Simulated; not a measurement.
# Na interstitial in La₂O₃: how the atoms around it move

A Na interstitial in La₂O₃, a crystal with space group P3̄m1: neutral, in a supercell of 91 atoms whose total spin moment was set to 1 μB. The atoms were relaxed with PBEsol.

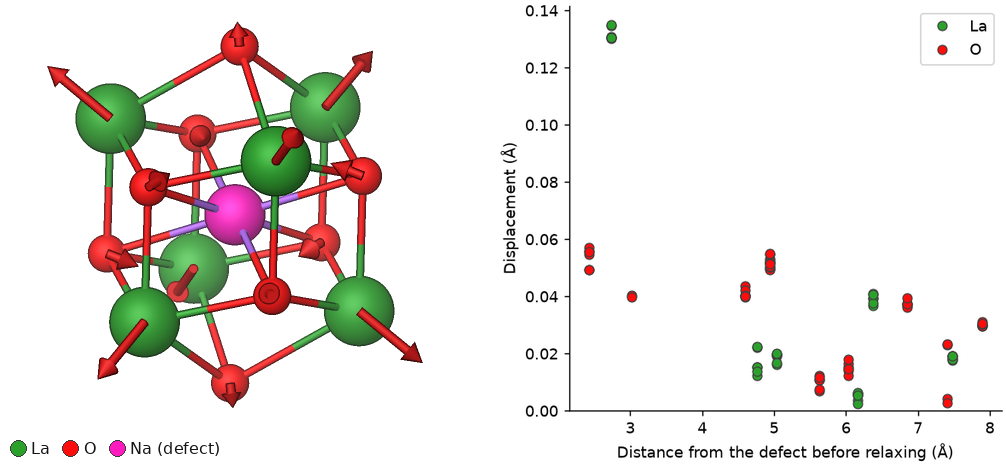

Left: the surroundings of the defect before relaxing, with arrows 11 times as long as the displacements. Right: how far each other atom moves.

The nearest neighbours of the Na atom are six O. Their distance from it shrinks from 2.42 to 2.38 Å on average. The largest displacement of another atom is 0.14 Å; beyond 5.9 Å, half the shortest distance between a defect and its periodic image, no atom moves by more than 0.05 Å.

Run time: 14 min on 4 threads of Arm Neoverse V1, shared host (relaxation of atoms, PBEsol, spin-polarised, NaLa36O54, 91 atoms, k-mesh 1×1×1, cutoff 420 eV).
